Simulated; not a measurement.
# Charge states of In_i in MgIn₂S₄

An In interstitial, placed in a void with 4 neighbours (In_i) in MgIn₂S₄ (Fd3̄m), in a supercell of 56 atoms. The energies are PBEsol results of an electronic-structure code. Formation energies are given with chemical potentials of the pure elements. For In this is the In-rich limit, where the defect costs the least; other conditions shift all charge states alike. The solid line is the lowest formation energy, dotted lines continue each charge state, and the slope is the charge.

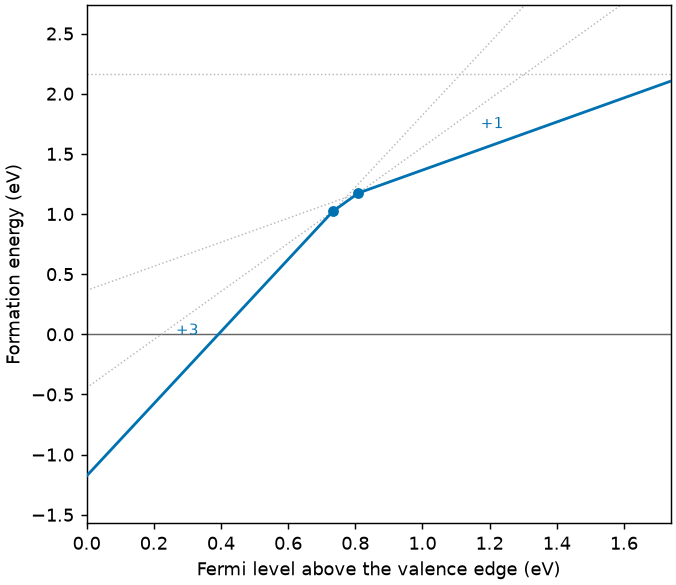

From the valence edge to the conduction edge the lowest charge state goes +3 → +2 → +1. The transition levels are ε(+3/+2) = 0.73 eV and ε(+2/+1) = 0.81 eV above the valence edge. ε(+1/0) lies less than 0.2 eV outside the gap, too little to rule it out inside. The range of +2 is narrower than the shift that the finite-size corrections give these levels, so it is uncertain. The formation energy is negative below about 0.4 eV; the crystal would take up the defect until the Fermi level leaves that range.

Charge states from +3 to 0 were run. Only this site was run; in some charge states another one may be lower. The corrections for finite cell size reach 1.99 eV. PBEsol gives a gap of 1.74 eV, probably less than the measured one, and it can misplace deep levels by several tenths of an eV.

Values given without a source come from calculations.

Wall times in the study that this comes from, which may hold more runs than are used here, all on 4 threads of Arm Neoverse V1, shared host:

| run | level | formula | atoms | charge | k-mesh | cutoff | runs | wall time |
| --- | --- | --- | --- | --- | --- | --- | --- | --- |
| DFPT phonons | PBEsol | MgIn2S4 | 14 | 0 | 4×4×4 | 420 eV | 1 | 4.3 min |
| SCF | PBEsol | MgIn2S4 | 14 | 0 | 5×5×5 | 420 eV | 1 | 5.5 s |
| SCF | PBEsol | MgIn2S4 | 56 | 0 | 1×1×1 to 2×2×2 | 420 eV | 2 | 11 to 18 s each |
| relaxation of atoms | PBEsol | MgIn2S4 | 56 | 0 | 1×1×1 | 420 eV | 3 | 25 to 84 s each |
| relaxation of atoms | PBEsol, spin-polarised | Mg8In17S32 | 57 | 0 to +2 | 1×1×1 | 420 eV | 2 | 4 to 4.4 min each |
| relaxation of atoms | PBEsol | Mg8In17S32 | 57 | +1 to +3 | 1×1×1 | 420 eV | 2 | 1.8 to 2 min each |
| SCF and bands | PBEsol | MgIn2S4 | 14 | 0 | 5×5×5 | 420 eV | 2 | 20 to 22 s each |
| SCF and fields at the nuclei, from a saved state | PBEsol, spin-polarised | Mg8In17S32 | 57 | 0 to +2 | 2×2×2 | 420 eV | 2 | 4.7 to 5.3 min each |
| SCF, from a saved state | PBEsol | Mg8In17S32 | 57 | +1 to +3 | 2×2×2 | 420 eV | 2 | 2.3 min each |
| SCF, from a saved state | PBEsol, spin-polarised | Mg8In17S32 | 57 | 0 | 2×2×2 | 420 eV | 3 | 4.5 to 4.7 min each |
| place-levels (post-processing) | PBEsol | Mg8In17S32 | 57 | 0 | – | – | 1 | 0.53 s |

Each time is that of one step. Some steps read the files of earlier runs, which need not all be listed here.
